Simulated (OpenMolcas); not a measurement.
## Run report: Co⁴⁺, multiconfigurational calculation

- system: Co⁴⁺, among 6 point charges of −1 e at 2.02 Å, octahedron (Oh), whose field is part of the energies.
- method: state-averaged SS-CASPT2, IPEA shift 0.25, imaginary shift 0.1 hartree, closed shells 3s 3p correlated, active space 5 electrons in the shell 3d, basis ANO-RCC-VDZP, DKH2 scalar Hamiltonian, spin-orbit coupling by RASSI with atomic mean-field integrals (OpenMolcas)

### Input file
```
&GATEWAY
Coord
1

Co 0.0 0.0 0.0
Basis=ANO-RCC-VDZP
Group=XYZ
NoMove
AngMom=0.0 0.0 0.0
AMFI
XField
3 Angstrom 0
2.020000 0.000000 0.000000 -1.000000
0.000000 2.020000 0.000000 -1.000000
0.000000 0.000000 2.020000 -1.000000
&SEWARD
&RASSCF
FileOrb=start.orb
Symmetry=1
Spin=6
nActEl=5 0 0
Inactive=3 6
Ras2=5 0
CIRoot=1 1 1
SDav=1
CIMx=300
Iter=120 100
PrWF=0.3
OrbListing=Nothing
MaxOrb=0
>>> COPY $Project.JobIph JOB001
&RASSCF
FileOrb=start.orb
Symmetry=1
Spin=4
nActEl=5 0 0
Inactive=3 6
Ras2=5 0
CIRoot=24 24 1
SDav=24
CIMx=300
Iter=120 100
PrWF=0.3
OrbListing=Nothing
MaxOrb=0
>>> COPY $Project.JobIph JOB002
&RASSCF
FileOrb=start.orb
Symmetry=1
Spin=2
nActEl=5 0 0
Inactive=3 6
Ras2=5 0
CIRoot=75 75 1
SDav=75
CIMx=300
Iter=120 100
PrWF=0.3
OrbListing=Nothing
MaxOrb=0
>>> COPY $Project.JobIph JOB003
&RASSI
NrOfJobIphs=3 1 24 75
1
1 2 3 4 5 6 7 8 9 10 11 12 13 14 15 16 17 18 19 20 21 22 23 24
1 2 3 4 5 6 7 8 9 10 11 12 13 14 15 16 17 18 19 20 21 22 23 24 25 26 27
28 29 30 31 32 33 34 35 36 37 38 39 40 41 42 43 44 45 46 47 48 49 50 51
52 53 54 55 56 57 58 59 60 61 62 63 64 65 66 67 68 69 70 71 72 73 74 75
IphNames
JOB001
JOB002
JOB003
EJob
SpinOrbit
DIPRint=1.0
SOCoupling=1000.0
Subsets=2
Property=9
'ANGMOM' 1 'ANGMOM' 2 'ANGMOM' 3 'MLTPL  1' 1 'MLTPL  1' 2 'MLTPL  1' 3
'AMFI' 1 'AMFI' 2 'AMFI' 3
SOProperty=3
'ANGMOM' 1 'ANGMOM' 2 'ANGMOM' 3
>>> COPY JOB001 $Project.JobIph
&CASPT2
Multistate=1 1
Frozen=2 3
IPEA=0.25
Imaginary=0.1
MaxIter=60
WThr=0.0 0.3 0.05
PrWF=0.5
NoMix
>>> COPY JOB002 $Project.JobIph
&CASPT2
Multistate=24 1 2 3 4 5 6 7 8 9 10 11 12 13 14 15 16 17 18 19 20 21 22
23 24
NoMult
Frozen=2 3
IPEA=0.25
Imaginary=0.1
MaxIter=60
WThr=0.0 0.3 0.05
PrWF=0.5
NoMix
>>> COPY JOB003 $Project.JobIph
&CASPT2
Multistate=75 1 2 3 4 5 6 7 8 9 10 11 12 13 14 15 16 17 18 19 20 21 22
23 24 25 26 27 28 29 30 31 32 33 34 35 36 37 38 39 40 41 42 43 44 45 46
47 48 49 50 51 52 53 54 55 56 57 58 59 60 61 62 63 64 65 66 67 68 69 70
71 72 73 74 75
NoMult
Frozen=2 3
IPEA=0.25
Imaginary=0.1
MaxIter=60
WThr=0.0 0.3 0.05
PrWF=0.5
NoMix
```

The file start.orb holds starting orbitals from an earlier step. A driver script formed the levels outside the program, from RASSI's spin-orbit matrix and the CASPT2 energies (for multi-state variants, the effective Hamiltonian), averaged over the components of each term or state. The log and the time are those of the CASPT2 step.

Launched with:
```bash
OMP_NUM_THREADS=1 MOLCAS_MEM=1689 MOLCAS_PROJECT=a pymolcas a.inp > a.log  # once for each step of the input, in one work folder
```

### Log (extracts)
```
--- CASPT2 ---
Orbital specifications:
      -----------------------

      Symmetry species                           1   2
                                                ag  au
      Frozen orbitals                            2   3
      Inactive orbitals                          1   3
      Active orbitals                            5   0
      Secondary orbitals                         7  13
      Deleted orbitals                           0   0
      Number of basis functions                 15  19
Type of calculation                        SS-CASPT2
      Fock operator                              state-specific
      IPEA shift                                 0.25
      Real shift                                 0.00
      Imaginary shift                            0.10
      The input orbitals will be transformed to quasi-canonical
Reference energy:       -1394.3218004904
      E2 (Non-variational):      -0.2478344486
      Shift correction:          -0.0000452338
      E2 (Variational):          -0.2478796824
      Total energy:           -1394.5696801728
      Residual norm:              0.0000004479
      Reference weight:           0.96914
      Contributions to the CASPT2 correlation energy
      Active & Virtual Only:         -0.0449823625
      One Inactive Excited:          -0.1309518210
      Two Inactive Excited:          -0.0719002651
::    CASPT2 Root  1     Total energy:  -1394.56968017
--- CASPT2 ---
Orbital specifications:
      -----------------------

      Symmetry species                           1   2
                                                ag  au
      Frozen orbitals                            2   3
      Inactive orbitals                          1   3
      Active orbitals                            5   0
      Secondary orbitals                         7  13
      Deleted orbitals                           0   0
      Number of basis functions                 15  19
Type of calculation                        SS-CASPT2
      Fock operator                              state-specific
      IPEA shift                                 0.25
      Real shift                                 0.00
      Imaginary shift                            0.10
      The input orbitals will be transformed to quasi-canonical
Reference energy:       -1394.1298468330
      E2 (Non-variational):      -0.2578852059
      Shift correction:          -0.0000509689
      E2 (Variational):          -0.2579361748
      Total energy:           -1394.3877830078
      Residual norm:              0.0000002037
      Reference weight:           0.96720
      Contributions to the CASPT2 correlation energy
      Active & Virtual Only:         -0.0474768464
      One Inactive Excited:          -0.1395097501
      Two Inactive Excited:          -0.0708986093
Reference energy:       -1394.1298468330
      E2 (Non-variational):      -0.2579160615
      Shift correction:          -0.0000509910
      E2 (Variational):          -0.2579670525
      Total energy:           -1394.3878138855
      Residual norm:              0.0000002039
      Reference weight:           0.96719
      Contributions to the CASPT2 correlation energy
      Active & Virtual Only:         -0.0474855669
      One Inactive Excited:          -0.1395272573
      Two Inactive Excited:          -0.0709032372
::    CASPT2 Root  1     Total energy:  -1394.38778301
::    CASPT2 Root  2     Total energy:  -1394.38781389
::    CASPT2 Root  3     Total energy:  -1394.38783653
::    CASPT2 Root  4     Total energy:  -1394.38726663
::    CASPT2 Root  5     Total energy:  -1394.38737009
::    CASPT2 Root  6     Total energy:  -1394.38734857
::    CASPT2 Root  7     Total energy:  -1394.38707058
::    CASPT2 Root  8     Total energy:  -1394.38702328
::    CASPT2 Root  9     Total energy:  -1394.38659642
::    CASPT2 Root 10     Total energy:  -1394.36913053
::    CASPT2 Root 11     Total energy:  -1394.36918979
::    CASPT2 Root 12     Total energy:  -1394.36920112
::    CASPT2 Root 13     Total energy:  -1394.35154130
::    CASPT2 Root 14     Total energy:  -1394.35152239
::    CASPT2 Root 15     Total energy:  -1394.35156062
::    CASPT2 Root 16     Total energy:  -1394.35114397
::    CASPT2 Root 17     Total energy:  -1394.35121792
::    CASPT2 Root 18     Total energy:  -1394.27267962
::    CASPT2 Root 19     Total energy:  -1394.27268201
::    CASPT2 Root 20     Total energy:  -1394.27261009
::    CASPT2 Root 21     Total energy:  -1394.27160855
::    CASPT2 Root 22     Total energy:  -1394.27215791
::    CASPT2 Root 23     Total energy:  -1394.27161111
::    CASPT2 Root 24     Total energy:  -1394.27154383
--- CASPT2 ---
Orbital specifications:
      -----------------------

      Symmetry species                           1   2
                                                ag  au
      Frozen orbitals                            2   3
      Inactive orbitals                          1   3
      Active orbitals                            5   0
      Secondary orbitals                         7  13
      Deleted orbitals                           0   0
      Number of basis functions                 15  19
Type of calculation                        SS-CASPT2
      Fock operator                              state-specific
      IPEA shift                                 0.25
      Real shift                                 0.00
      Imaginary shift                            0.10
      The input orbitals will be transformed to quasi-canonical
Reference energy:       -1394.0481913553
      E2 (Non-variational):      -0.2552529787
      Shift correction:          -0.0000489752
      E2 (Variational):          -0.2553019539
      Total energy:           -1394.3034933092
      Residual norm:              0.0000000927
      Reference weight:           0.96789
      Contributions to the CASPT2 correlation energy
      Active & Virtual Only:         -0.0444238289
      One Inactive Excited:          -0.1477615538
      Two Inactive Excited:          -0.0630675960
Reference energy:       -1394.0481913553
      E2 (Non-variational):      -0.2552476506
      Shift correction:          -0.0000489709
      E2 (Variational):          -0.2552966215
      Total energy:           -1394.3034879768
      Residual norm:              0.0000000927
      Reference weight:           0.96789
      Contributions to the CASPT2 correlation energy
      Active & Virtual Only:         -0.0444226591
      One Inactive Excited:          -0.1477604369
      Two Inactive Excited:          -0.0630645546
::    CASPT2 Root  1     Total energy:  -1394.30349331
::    CASPT2 Root  2     Total energy:  -1394.30348798
::    CASPT2 Root  3     Total energy:  -1394.30358430
::    CASPT2 Root  4     Total energy:  -1394.30333607
::    CASPT2 Root  5     Total energy:  -1394.30339241
::    CASPT2 Root  6     Total energy:  -1394.30326558
::    CASPT2 Root  7     Total energy:  -1394.30312110
::    CASPT2 Root  8     Total energy:  -1394.30307981
::    CASPT2 Root  9     Total energy:  -1394.30317085
::    CASPT2 Root 10     Total energy:  -1394.30344008
::    CASPT2 Root 11     Total energy:  -1394.30335901
::    CASPT2 Root 12     Total energy:  -1394.30347199
::    CASPT2 Root 13     Total energy:  -1394.30280760
::    CASPT2 Root 14     Total energy:  -1394.28763624
::    CASPT2 Root 15     Total energy:  -1394.28728091
::    CASPT2 Root 16     Total energy:  -1394.28728895
::    CASPT2 Root 17     Total energy:  -1394.28788032
::    CASPT2 Root 18     Total energy:  -1394.28782472
::    CASPT2 Root 19     Total energy:  -1394.28007145
::    CASPT2 Root 20     Total energy:  -1394.28022162
::    CASPT2 Root 21     Total energy:  -1394.28025773
::    CASPT2 Root 22     Total energy:  -1394.27953114
::    CASPT2 Root 23     Total energy:  -1394.27635895
::    CASPT2 Root 24     Total energy:  -1394.27643666
::    CASPT2 Root 25     Total energy:  -1394.27632316
::    CASPT2 Root 26     Total energy:  -1394.25204373
::    CASPT2 Root 27     Total energy:  -1394.25202900
::    CASPT2 Root 28     Total energy:  -1394.25199668
::    CASPT2 Root 29     Total energy:  -1394.25153728
::    CASPT2 Root 30     Total energy:  -1394.25146605
```

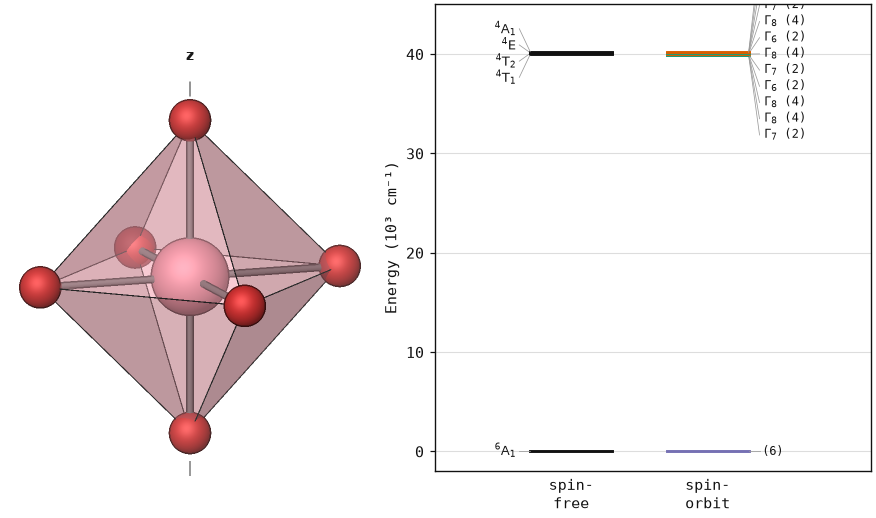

Co⁴⁺ (3d⁵) among 6 point charges of −1 e at 2.02 Å, arranged as: octahedron (Oh), with its levels. Labels give the representation in O, Td, D4 or D3 as the site allows (double group for half-integer spin) where it could be assigned and, in brackets, the degeneracy; spin-free states, where drawn, share the zero of the spin-orbit levels. The ground level is 6-fold degenerate, 100 % from states of spin multiplicity 6. The next level lies at 39,900 cm⁻¹ (Γ₇). The lowest spin-free state is ⁶A₁, from the free-ion S term.

### Results in brief

- outcome: converged
- energy of the lowest spin-free term: −1394.56968 hartree
- energy of the lowest spin-orbit level: −1394.56994 hartree
- CASPT2 correlation energy: −0.2479 hartree
- largest spread among components of a term: 120.6 cm⁻¹
- lowest reference weight: 0.960
- hardware: 1 thread of AMD EPYC (Zen 5), 64 GiB of memory available, shared host
- wall time: 4.3 s

### Notes

The components of ⁴T2, which symmetry makes degenerate, are split by 121 cm⁻¹ in CASPT2, and those of 7 more by over 50 cm⁻¹. This is an artefact; the levels of such states rest on averages and are uncertain by about as much. To bear in mind: point charges lack covalency, field too small at true ligand charges; small active space favours high spin, ground spin may be wrong.
